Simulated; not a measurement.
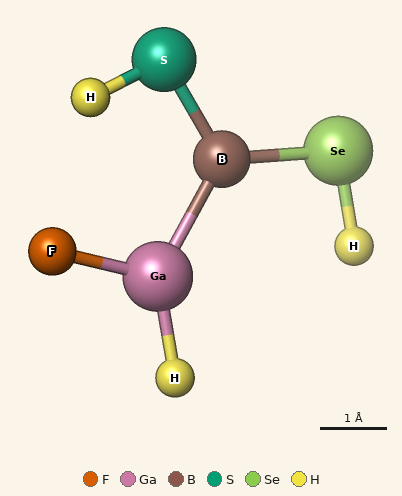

The structure as given in the input (ball-and-stick view, seen at a tilt). Sticks mark near contacts. Bond lengths as drawn: B–Ga 2.08 Å, B–S 1.78 Å, B–Se 1.93 Å, F–Ga 1.78 Å, Ga–H 1.56 Å, H–S 1.35 Å and H–Se 1.47 Å.

## Molecular dynamics, with input and output: GaBH3SeSF (part 1 of 2)

The run: molecular dynamics of GaBH3SeSF, SMILES [F][GaH][B](S)[SeH]. Method and program: RKS revPBE-d3bjatm/def2-SVP.

The geometry comes from this level: PBE0-D4/def2-TZVP.

Input:
```yaml
crystal:
  periodic: [false, false, false]
  atoms:
    - {symbol: F, position_ang: [-1.472827, 1.691949, 1.012850]}
    - {symbol: Ga, position_ang: [-1.023980, 0.670023, -0.371486]}
    - {symbol: B, position_ang: [0.639078, -0.457053, 0.149375]}
    - {symbol: S, position_ang: [1.293066, -0.226681, 1.789980]}
    - {symbol: Se, position_ang: [1.514766, -1.723862, -1.010982]}
    - {symbol: H, position_ang: [-1.970961, 0.874181, -1.596982]}
    - {symbol: H, position_ang: [0.398467, 0.698442, 2.187735]}
    - {symbol: H, position_ang: [0.622391, -1.527008, -2.160489]}
basis:
  gaussian: {orbitals: def2-SVP}
hamiltonian: {xc: {name: revPBE}, dispersion: d3bjatm}
md: {timestep: 1 fs, n_steps: 30, ensemble: nvt_nose_hoover, temperature: 300, initial_velocities: maxwell_boltzmann, seed: 163}
```

Run on 4 threads of AMD EPYC, 15 GiB of memory available, shared host.

Command:
```bash
dft run in.yaml --threads 4 --pin off --events-out ev --progress --plain --max-ram 10444MiB
```

Output:
```
Functional definition: revPBE
  name "revPBE"
  cite "Zhang & Yang, Phys. Rev. Lett. 80, 890 (1998) doi:10.1103/PhysRevLett.80.890"
  cite "Perdew, Burke & Ernzerhof, Phys. Rev. Lett. 77, 3865 (1996) doi:10.1103/PhysRevLett.77.3865"
  parameter kappa = 1.245
  parameter beta = 0.06672455060314922
  exchange = pbe_x(kappa = kappa, mu = beta*pi^2/3)
  correlation = pbe_c(beta = beta)
1382 factors; their error is unknown
mean field evaluation 1: about -131969.2008 eV, gradient 5.4e1 eV
mean field evaluation 2: about -131932.2418 eV, gradient 1.5e2 eV
mean field evaluation 4: about -131974.2353 eV, gradient 1.1e1 eV
mean field evaluation 8: about -131974.5635 eV, gradient 9.3e-2 eV
mean field evaluation 16: about -131974.4135 eV, gradient 8.9e-5 eV
mean field -131974.41346811 eV, -4849.9702394827 hartree, gradient 1.7e-5 eV, S^2 0.000000; 0 other end points of the search recorded, 0 dependent functions left out
the calculation of the forces begins
reference -131974.41351492 eV, -4849.9702412030 hartree; 49, 49 occupied and 76, 76 virtual orbitals, 1382 factors
md step     0: t =     0.00 fs  T =   300.0 K  F+E_penalty+E_count = -131974.91872001 eV  E_kin = 0.232668 eV  conserved = -131974.68605202 eV  (29 SCF iters)
these checks for a lower state are left out or cut short: starts, cluster_reference, orbital_swaps, neighbouring_geometries, increment
1382 factors; their error is unknown
mean field -131974.40984268 eV, -4849.9701062506 hartree, gradient 4.5e-5 eV, S^2 0.000000; 0 other end points of the search recorded, 0 dependent functions left out
the calculation of the forces begins
reference -131974.40988950 eV, -4849.9701079710 hartree; 49, 49 occupied and 76, 76 virtual orbitals, 1382 factors
md step     1: t =     1.00 fs  T =   295.0 K  F+E_penalty+E_count = -131974.91475857 eV  E_kin = 0.228758 eV  conserved = -131974.68600030 eV  (26 SCF iters, 3 dispersion substeps)
[... from here on the SCF iterations and repeated set-up lines of each step are left out, up to the last step ...]
md step     2: t =     2.00 fs  T =   292.7 K  F+E_penalty+E_count = -131974.91320414 eV  E_kin = 0.227028 eV  conserved = -131974.68617699 eV  (27 SCF iters, 3 dispersion substeps)
md step     3: t =     3.00 fs  T =   290.3 K  F+E_penalty+E_count = -131974.91152459 eV  E_kin = 0.225156 eV  conserved = -131974.68637152 eV  (28 SCF iters, 3 dispersion substeps)
md step     4: t =     4.00 fs  T =   284.3 K  F+E_penalty+E_count = -131974.90686708 eV  E_kin = 0.220476 eV  conserved = -131974.68639738 eV  (29 SCF iters, 3 dispersion substeps)
md step     5: t =     5.00 fs  T =   274.1 K  F+E_penalty+E_count = -131974.89885545 eV  E_kin = 0.212619 eV  conserved = -131974.68624776 eV  (28 SCF iters, 3 dispersion substeps)
md step     6: t =     6.00 fs  T =   262.7 K  F+E_penalty+E_count = -131974.88977213 eV  E_kin = 0.203742 eV  conserved = -131974.68605050 eV  (28 SCF iters, 3 dispersion substeps)
md step     7: t =     7.00 fs  T =   253.7 K  F+E_penalty+E_count = -131974.88264237 eV  E_kin = 0.196729 eV  conserved = -131974.68594769 eV  (27 SCF iters, 3 dispersion substeps)
md step     8: t =     8.00 fs  T =   249.0 K  F+E_penalty+E_count = -131974.87903473 eV  E_kin = 0.193082 eV  conserved = -131974.68600588 eV  (28 SCF iters, 3 dispersion substeps)
md step     9: t =     9.00 fs  T =   247.5 K  F+E_penalty+E_count = -131974.87802432 eV  E_kin = 0.191922 eV  conserved = -131974.68618109 eV  (28 SCF iters, 3 dispersion substeps)
md step    10: t =    10.00 fs  T =   245.9 K  F+E_penalty+E_count = -131974.87692511 eV  E_kin = 0.190704 eV  conserved = -131974.68633262 eV  (28 SCF iters, 3 dispersion substeps)
md step    11: t =    11.00 fs  T =   241.5 K  F+E_penalty+E_count = -131974.87348377 eV  E_kin = 0.187319 eV  conserved = -131974.68631473 eV  (28 SCF iters, 3 dispersion substeps)
md step    12: t =    12.00 fs  T =   234.8 K  F+E_penalty+E_count = -131974.86804449 eV  E_kin = 0.182119 eV  conserved = -131974.68611984 eV  (28 SCF iters, 3 dispersion substeps)
md step    13: t =    13.00 fs  T =   229.3 K  F+E_penalty+E_count = -131974.86353711 eV  E_kin = 0.177844 eV  conserved = -131974.68593963 eV  (28 SCF iters, 3 dispersion substeps)
md step    14: t =    14.00 fs  T =   228.1 K  F+E_penalty+E_count = -131974.86259717 eV  E_kin = 0.176914 eV  conserved = -131974.68598934 eV  (29 SCF iters, 3 dispersion substeps)
md step    15: t =    15.00 fs  T =   230.2 K  F+E_penalty+E_count = -131974.86444795 eV  E_kin = 0.178568 eV  conserved = -131974.68625359 eV  (29 SCF iters, 3 dispersion substeps)
md step    16: t =    16.00 fs  T =   230.9 K  F+E_penalty+E_count = -131974.86513367 eV  E_kin = 0.179092 eV  conserved = -131974.68649208 eV  (28 SCF iters, 3 dispersion substeps)
md step    17: t =    17.00 fs  T =   225.7 K  F+E_penalty+E_count = -131974.86103582 eV  E_kin = 0.175074 eV  conserved = -131974.68649648 eV  (28 SCF iters, 3 dispersion substeps)
md step    18: t =    18.00 fs  T =   214.5 K  F+E_penalty+E_count = -131974.85200849 eV  E_kin = 0.166361 eV  conserved = -131974.68627301 eV  (28 SCF iters, 3 dispersion substeps)
md step    19: t =    19.00 fs  T =   201.3 K  F+E_penalty+E_count = -131974.84138367 eV  E_kin = 0.156107 eV  conserved = -131974.68599646 eV  (28 SCF iters, 3 dispersion substeps)
md step    20: t =    20.00 fs  T =   191.2 K  F+E_penalty+E_count = -131974.83336277 eV  E_kin = 0.148324 eV  conserved = -131974.68585774 eV  (30 SCF iters, 3 dispersion substeps)
md step    21: t =    21.00 fs  T =   187.0 K  F+E_penalty+E_count = -131974.83007585 eV  E_kin = 0.145061 eV  conserved = -131974.68594048 eV  (28 SCF iters, 3 dispersion substeps)
md step    22: t =    22.00 fs  T =   187.1 K  F+E_penalty+E_count = -131974.83026872 eV  E_kin = 0.145133 eV  conserved = -131974.68617715 eV  (28 SCF iters, 3 dispersion substeps)
md step    23: t =    23.00 fs  T =   187.1 K  F+E_penalty+E_count = -131974.83033418 eV  E_kin = 0.145112 eV  conserved = -131974.68639203 eV  (28 SCF iters, 3 dispersion substeps)
md step    24: t =    24.00 fs  T =   183.0 K  F+E_penalty+E_count = -131974.82702097 eV  E_kin = 0.141914 eV  conserved = -131974.68641372 eV  (28 SCF iters, 3 dispersion substeps)
md step    25: t =    25.00 fs  T =   174.4 K  F+E_penalty+E_count = -131974.82000274 eV  E_kin = 0.135233 eV  conserved = -131974.68622014 eV  (28 SCF iters, 3 dispersion substeps)
md step    26: t =    26.00 fs  T =   164.8 K  F+E_penalty+E_count = -131974.81217435 eV  E_kin = 0.127796 eV  conserved = -131974.68597674 eV  (28 SCF iters, 3 dispersion substeps)
md step    27: t =    27.00 fs  T =   158.7 K  F+E_penalty+E_count = -131974.80718441 eV  E_kin = 0.123050 eV  conserved = -131974.68588582 eV  (28 SCF iters, 3 dispersion substeps)
md step    28: t =    28.00 fs  T =   157.8 K  F+E_penalty+E_count = -131974.80645428 eV  E_kin = 0.122379 eV  conserved = -131974.68598781 eV  (28 SCF iters, 3 dispersion substeps)
md step    29: t =    29.00 fs  T =   160.5 K  F+E_penalty+E_count = -131974.80851314 eV  E_kin = 0.124440 eV  conserved = -131974.68616064 eV  (28 SCF iters, 3 dispersion substeps)
these checks for a lower state are left out or cut short: starts, cluster_reference, orbital_swaps, neighbouring_geometries, increment
1382 factors; their error is unknown
mean field -131974.31350103 eV, -4849.9665657603 hartree, gradient 5.0e-5 eV, S^2 0.000000; 0 other end points of the search recorded, 0 dependent functions left out
the calculation of the forces begins
reference -131974.31354805 eV, -4849.9665674882 hartree; 49, 49 occupied and 76, 76 virtual orbitals, 1382 factors
1382 factors; their error is unknown
mean field evaluation 192: about -131908.8939 eV, gradient 1.8e2 eV
mean field -131974.31350103 eV, -4849.9665657603 hartree, gradient 5.0e-5 eV, S^2 0.000000; 1 other end points of the search recorded, 0 dependent functions left out
the calculation of the forces begins
reference -131974.31354805 eV, -4849.9665674882 hartree; 49, 49 occupied and 76, 76 virtual orbitals, 1382 factors
md step    30: t =    30.00 fs  T =   163.5 K  F+E_penalty+E_count = -131974.81076041 eV  E_kin = 0.126768 eV  conserved = -131974.68626965 eV  (30 SCF iters, 3 dispersion substeps)
```

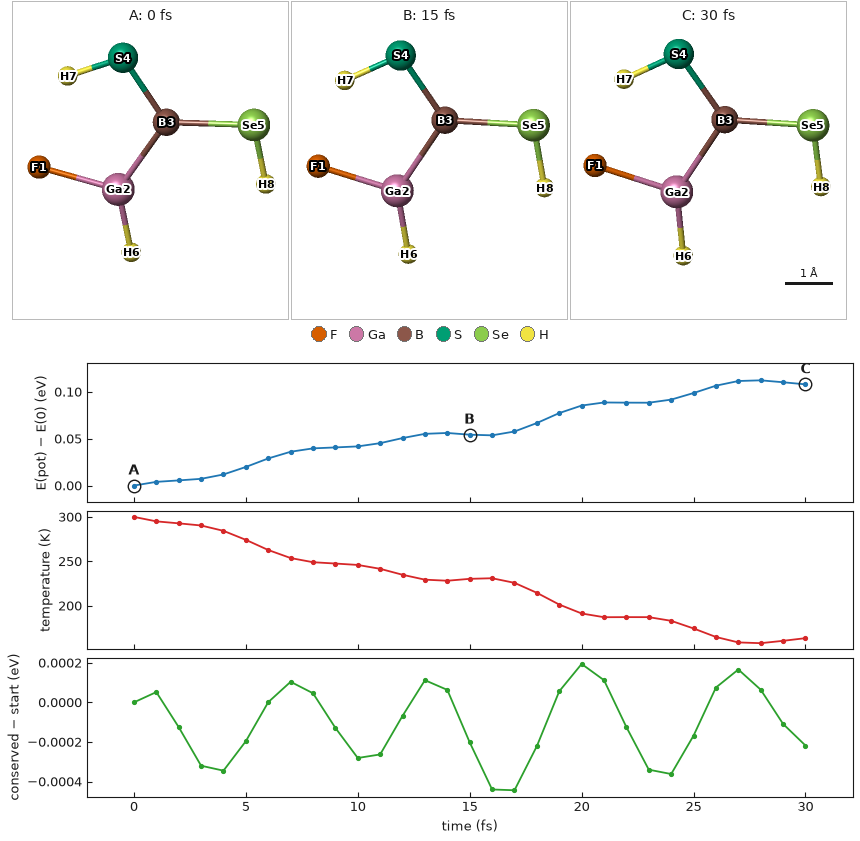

Frames of the molecular dynamics (ball-and-stick, seen at a tilt) above the curves, on which the letters mark them. The trajectory kept here has 31 frames over 30 fs. The temperature starts at 300 K, ranges from 158 to 300 K and averages 189 K over the second half. The potential energy ends 0.108 eV above its first value. The conserved quantity stays within 0.00064 eV. After an unweighted best fit of the last frame on the first, the root-mean-square displacement is 0.13 Å.

```
Total energy: -131974.81080743 eV, -4849.9848414334 hartree
Atom 0 at    -1.482625     1.535532     1.177871 Å, force     0.074919    -0.284960    -0.854691 eV/Å
Atom 1 at    -1.052740     0.725419    -0.446090 Å, force     0.200916     0.177738     1.093993 eV/Å
Atom 2 at     0.702675    -0.387448     0.130990 Å, force    -0.030154    -0.139327     0.485850 eV/Å
Atom 3 at     1.343863    -0.181724     1.863168 Å, force    -0.631653     0.136808    -0.995202 eV/Å
Atom 4 at     1.516691    -1.764510    -1.012559 Å, force     0.060252     0.213707     0.339124 eV/Å
Atom 5 at    -2.082130     1.066627    -1.628923 Å, force     0.227182    -0.067221     0.247833 eV/Å
Atom 6 at     0.324584     0.683723     2.195533 Å, force     0.180874    -0.053746    -0.035028 eV/Å
Atom 7 at     0.532980    -1.580162    -2.093373 Å, force    -0.082336     0.017000    -0.281878 eV/Å
Dipole moment:     0.004646    -0.148270    -0.440022 e Å
```

Trajectory as extended XYZ (Å, eV, eV/Å), 31 frames, from step=0 to step=30:
```
8
Properties=species:S:1:pos:R:3:forces:R:3 step=0 time_fs=0.0 energy=-131974.91872 temperature=300.0
F    -1.4728    1.6919    1.0129   -0.1755   0.3846   0.5100
Ga   -1.0240    0.6700   -0.3715    0.1844  -0.3115  -0.3386
B     0.6391   -0.4571    0.1494   -0.2022   0.0713  -0.2037
S     1.2931   -0.2267    1.7900    0.5492  -0.2724   0.3849
Se    1.5148   -1.7239   -1.0110    0.4091  -0.3188   0.0398
H    -1.9710    0.8742   -1.5970   -0.1792   0.0455  -0.2177
H     0.3985    0.6984    2.1877   -0.3513   0.3452   0.1178
H     0.6224   -1.5270   -2.1605   -0.2345   0.0559  -0.2927
8
Properties=species:S:1:pos:R:3:forces:R:3 step=1 time_fs=1.0 energy=-131974.91476 temperature=295.0
F    -1.4711    1.6838    1.0148   -0.2164   0.4476   0.5929
Ga   -1.0257    0.6726   -0.3734    0.3174  -0.4038  -0.3198
B     0.6439   -0.4510    0.1519   -0.2595   0.0218  -0.3157
S     1.2948   -0.2252    1.7921    0.5695  -0.2716   0.4147
Se    1.5147   -1.7253   -1.0111    0.3810  -0.2760   0.0581
H    -1.9686    0.8788   -1.5936   -0.2343   0.0570  -0.2883
H     0.3868    0.6823    2.2003   -0.3446   0.3537   0.1062
H     0.6158   -1.5436   -2.1607   -0.2131   0.0713  -0.2482
8
Properties=species:S:1:pos:R:3:forces:R:3 step=2 time_fs=2.0 energy=-131974.91320 temperature=292.7
F    -1.4694    1.6758    1.0170   -0.2543   0.5032   0.6676
Ga   -1.0274    0.6752   -0.3754    0.4137  -0.4800  -0.3333
B     0.6486   -0.4450    0.1541   -0.3078  -0.0292  -0.4146
S     1.2966   -0.2238    1.7943    0.4885  -0.1790   0.4770
Se    1.5147   -1.7267   -1.0112    0.3075  -0.2252   0.0187
H    -1.9685    0.8839   -1.5929   -0.2583   0.0619  -0.3184
H     0.3718    0.6695    2.2139   -0.2428   0.2702   0.0518
H     0.6072   -1.5596   -2.1633   -0.1465   0.0782  -0.1488
8
Properties=species:S:1:pos:R:3:forces:R:3 step=3 time_fs=3.0 energy=-131974.91153 temperature=290.3
F    -1.4679    1.6681    1.0195   -0.2887   0.5500   0.7318
Ga   -1.0290    0.6777   -0.3775    0.4676  -0.5372  -0.3830
B     0.6529   -0.4390    0.1559   -0.3452  -0.0811  -0.4965
S     1.2986   -0.2225    1.7967    0.3332  -0.0300   0.5572
Se    1.5147   -1.7282   -1.0114    0.2052  -0.1719  -0.0564
H    -1.9708    0.8896   -1.5953   -0.2465   0.0590  -0.3022
H     0.3545    0.6593    2.2280   -0.0739   0.1299  -0.0331
H     0.5972   -1.5748   -2.1673   -0.0517   0.0812  -0.0178
8
Properties=species:S:1:pos:R:3:forces:R:3 step=4 time_fs=4.0 energy=-131974.90687 temperature=284.3
F    -1.4665    1.6606    1.0224   -0.3189   0.5867   0.7830
Ga   -1.0306    0.6801   -0.3796    0.4802  -0.5740  -0.4638
B     0.6570   -0.4330    0.1573   -0.3704  -0.1330  -0.5590
S     1.3007   -0.2212    1.7992    0.1483   0.1290   0.6331
Se    1.5148   -1.7296   -1.0115    0.0956  -0.1205  -0.1398
H    -1.9755    0.8958   -1.6006   -0.2013   0.0486  -0.2426
H     0.3365    0.6504    2.2418    0.1167  -0.0210  -0.1276
H     0.5867   -1.5892   -2.1715    0.0499   0.0843   0.1167
8
Properties=species:S:1:pos:R:3:forces:R:3 step=5 time_fs=5.0 energy=-131974.89886 temperature=274.1
F    -1.4653    1.6535    1.0258   -0.3445   0.6124   0.8191
Ga   -1.0321    0.6825   -0.3817    0.4587  -0.5910  -0.5635
B     0.6607   -0.4272    0.1582   -0.3833  -0.1843  -0.6005
S     1.3029   -0.2198    1.8020   -0.0226   0.2585   0.6833
Se    1.5149   -1.7311   -1.0117   -0.0012  -0.0743  -0.2069
H    -1.9821    0.9026   -1.6083   -0.1309   0.0321  -0.1504
H     0.3196    0.6412    2.2544    0.2854  -0.1435  -0.2110
H     0.5767   -1.6028   -2.1745    0.1382   0.0901   0.2299
8
Properties=species:S:1:pos:R:3:forces:R:3 step=6 time_fs=6.0 energy=-131974.88977 temperature=262.7
F    -1.4642    1.6467    1.0295   -0.3646   0.6263   0.8385
Ga   -1.0335    0.6847   -0.3840    0.4144  -0.5902  -0.6658
B     0.6641   -0.4215    0.1585   -0.3841  -0.2340  -0.6205
S     1.3050   -0.2184    1.8049   -0.1474   0.3342   0.6927
Se    1.5149   -1.7327   -1.0118   -0.0703  -0.0345  -0.2399
H    -1.9900    0.9096   -1.6173   -0.0470   0.0121  -0.0410
H     0.3054    0.6307    2.2649    0.4005  -0.2132  -0.2677
H     0.5680   -1.6156   -2.1754    0.1985   0.0994   0.3038
8
Properties=species:S:1:pos:R:3:forces:R:3 step=7 time_fs=7.0 energy=-131974.88264 temperature=253.7
F    -1.4634    1.6402    1.0337   -0.3788   0.6280   0.8403
Ga   -1.0349    0.6869   -0.3863    0.3593  -0.5745  -0.7543
B     0.6672   -0.4161    0.1583   -0.3739  -0.2812  -0.6192
S     1.3071   -0.2168    1.8080   -0.2073   0.3455   0.6531
Se    1.5150   -1.7342   -1.0120   -0.1026  -0.0014  -0.2289
H    -1.9983    0.9168   -1.6268    0.0380  -0.0086   0.0696
H     0.2950    0.6181    2.2729    0.4437  -0.2198  -0.2890
H     0.5612   -1.6274   -2.1733    0.2216   0.1119   0.3284
8
Properties=species:S:1:pos:R:3:forces:R:3 step=8 time_fs=8.0 energy=-131974.87903 temperature=249.0
F    -1.4627    1.6340    1.0383   -0.3867   0.6178   0.8244
Ga   -1.0362    0.6890   -0.3887    0.3043  -0.5472  -0.8151
B     0.6699   -0.4109    0.1576   -0.3542  -0.3250  -0.5974
S     1.3092   -0.2152    1.8114   -0.1946   0.2921   0.5626
Se    1.5151   -1.7357   -1.0123   -0.0943   0.0258  -0.1713
H    -2.0063    0.9239   -1.6356    0.1136  -0.0275   0.1677
H     0.2890    0.6035    2.2781    0.4077  -0.1628  -0.2715
H     0.5565   -1.6381   -2.1681    0.2041   0.1266   0.3007
```

Cost: the run behind this (8 atoms in its input) took 15 s on 4 threads of AMD EPYC 9R45. The machine was shared, and the program was a development build.
